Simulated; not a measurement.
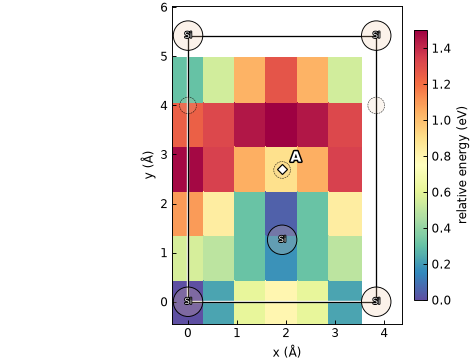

F on a Si(110) slab cut from the Fd-3m phase, its upper half relaxed before the scan (12 atoms of substrate and one adsorbate in a 2 × 1 cell). 
- F is moved over the surface cell at a fixed height above a rigid substrate; the origin of the map has the adsorbate above Si9; the height is held at 2.20 Å.
- Places are given modulo a cell vector. The map is drawn in real space over the plane of the surface.
- The scan uses a 6 × 6 grid; 24 points were computed and 12 follow by symmetry.
- Places are given in fractions of the 1 × 1 surface cell.
- All energies are given in eV relative to the lowest grid point.
- The magnetic moment jumps between some neighbouring points. At a fixed height the lowest place need not be the adsorption site.
- All numbers below come from DFT PBE+D3(BJ), scalar-relativistic, plane waves, PAW. Settings: cutoff 420 eV, k-mesh 4×5×1, gaussian smearing 0.05 eV, spin-polarised.

Drawn: one coloured cell a grid point, labelled circles for the atoms of the top layer and small ones for the second layer, the outline of one cell of the plane, the point A.

Which way does the force act at A, and how strong is it?

Answer. A, at (3/6, 3/6) of the cell vectors, is not a stationary point. The computed force is 1.1 eV/Å in the plane, pointing down in the picture (components 0.0 and −1.1 eV/Å).

Time and hardware: the run behind this (13 atoms in its input) took 17 min of wall time on 2 threads of AMD EPYC 9R45 (Zen 5). Launch command: `dft run input.yaml --threads 2 --pin off --max-ram 6144MiB --backend cpu --events-out ev --progress --plain --runs-dir out`. The host was shared, and the program was a development build.
